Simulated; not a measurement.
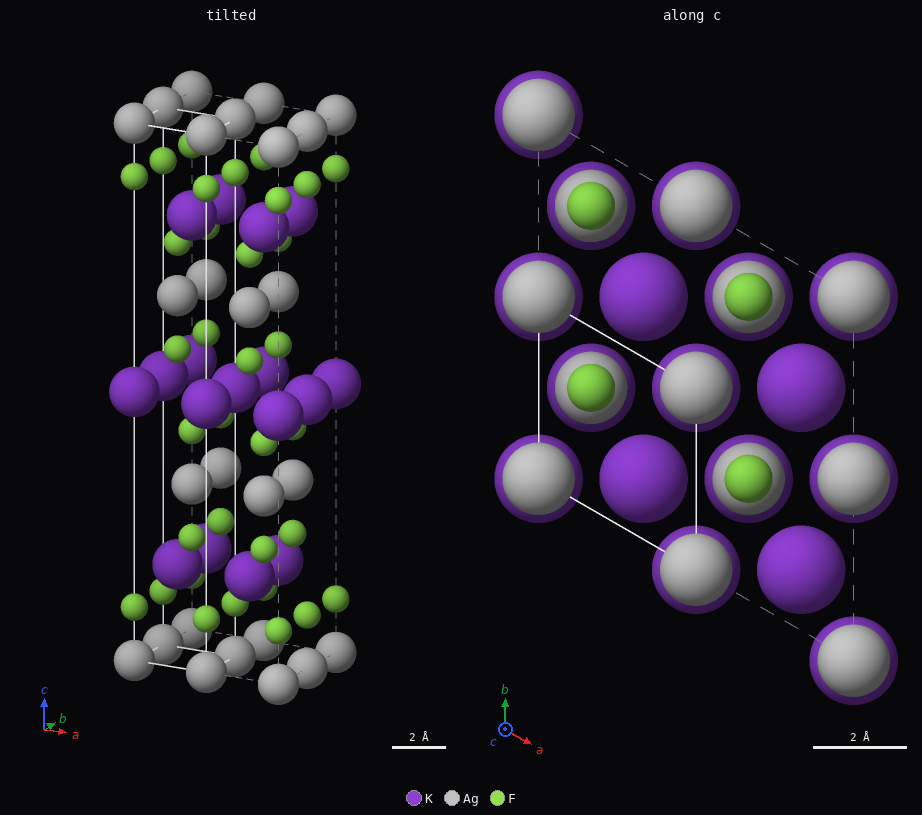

Crystal structure, spheres-only style, seen slightly off an axis and along the c axis. Solid lines give the conventional unit cell, repeated here 2×2×1 times.

KAgF₂, space group R-3m (No. 166), a = 3.94 Å, b = 3.94 Å, c = 20.66 Å, α = 90.00°, β = 90.00°, γ = 120.00°.

All computed values are from the program, DFT PBE, scalar-relativistic, plane waves, PAW. Settings: 420 eV cutoff, k-points about 0.31 Å⁻¹ apart, Gaussian smearing of 0.02 eV, no spin polarisation.

### What is the electronic character?

A semiconductor at this level, with a gap of 2.62 eV, indirect; the smallest direct gap is 3.39 eV.

### Which way would the volume go on relaxing?

The computed pressure is 0.0 GPa, close to zero.

The initial geometry was a structure type filled with these elements by a generator (whether the compound takes this form wasn't checked). Earlier steps of the study, as a rule a relaxation of our own, may have changed the cell and positions, so they can lie some per cent off the listed ones. A calculation with the program used it as input.

Run time: the PBE single point behind this (4 atoms in its input) needed 37 s of wall time on one thread of Intel Xeon at 2.7 GHz, with a peak memory of 0.46 GiB. Command: `dft run input.yaml --threads 1 --pin off --max-ram 2560MiB --backend cpu --events-out ev --progress --plain --runs-dir out`. The host was shared with other jobs. The program was a development build.
